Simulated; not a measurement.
# As on the K site in KAsF₆: how the atoms around it move

As on the K site in KAsF₆, a crystal with space group R3̄: neutral, in a supercell of 64 atoms whose total spin moment was set to 2 μB. The atoms were relaxed with PBEsol.

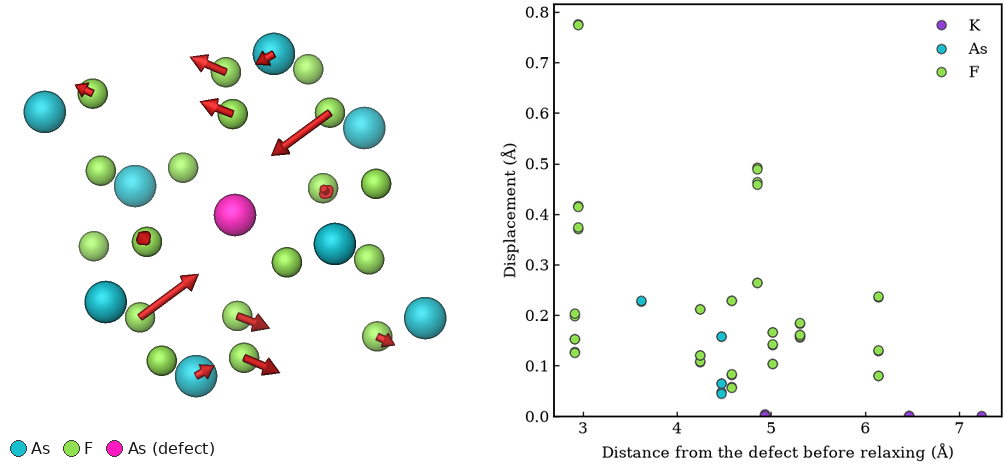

Left: the surroundings of the defect before relaxing, with arrows 2 times as long as the displacements. Right: how far each other atom moves.

The nearest neighbours of the As atom are twelve F. Some of them move toward it and others away: F from 2.91–2.95 Å to 2.20–3.15 Å. The largest displacement of another atom is 0.78 Å; beyond 4.9 Å, half the shortest distance between a defect and its periodic image, no atom moves by more than 0.24 Å.

Run time: 4 min on 4 threads of Arm Neoverse V2, shared host (relaxation of atoms, PBEsol, spin-polarised, K7As9F48, 64 atoms, k-mesh 1×1×1, cutoff 420 eV).
